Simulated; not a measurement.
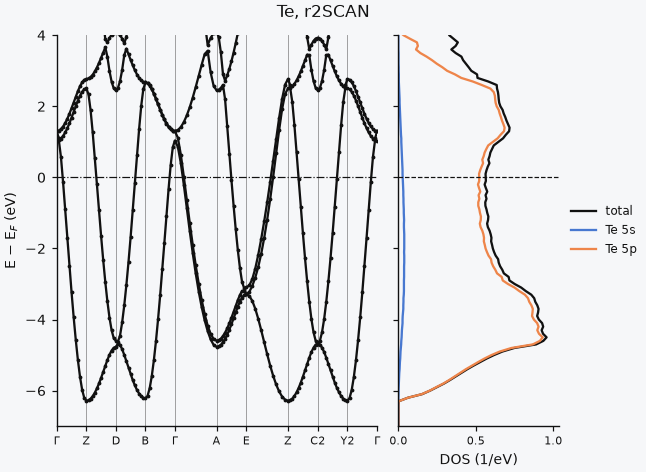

Band structure and density of states. Energies are counted from the Fermi level. The path runs straight from each named point to the next. The partial curves are projected on Löwdin-orthogonalised atomic shells.

Calculation on Te, space group P2/m (No. 10), 1 atom in the cell; a = 3.19 Å, b = 3.19 Å, c = 3.22 Å, α = 90.00°, β = 89.88°, γ = 90.00°.

DFT r2SCAN, scalar-relativistic, plane waves, PAW, no spin polarisation, 18×18×16 k mesh, Gaussian smearing of 0.1 eV.

Question: Metal, semiconductor or insulator?

Answer: A metal: 3 bands cross the Fermi level along this path.

Question: What is the density of states at the Fermi level?

Answer: The density of states at the Fermi level is about 0.56 per eV and cell (mean within 0.25 eV).

Question: Which states dominate at the Fermi level?

Answer: By projected weight, the states within 0.3 eV of the Fermi level are Te 5p almost alone.

Question: On which lines of the path do bands cross the Fermi level?

Answer: Bands cross the Fermi level on every line of the path.

The structure is an invented one, so it need not be a known or stable phase.

Cost: the r2SCAN single point behind this took 2.6 min of wall time on one thread of Arm Neoverse V1, with a peak memory of 1.3 GiB. Launch command: `dft run input.yaml --threads 1 --pin off --max-ram 2560MiB --backend cpu --events-out ev --progress --plain --runs-dir out`. The host was shared, and the program was a development build.
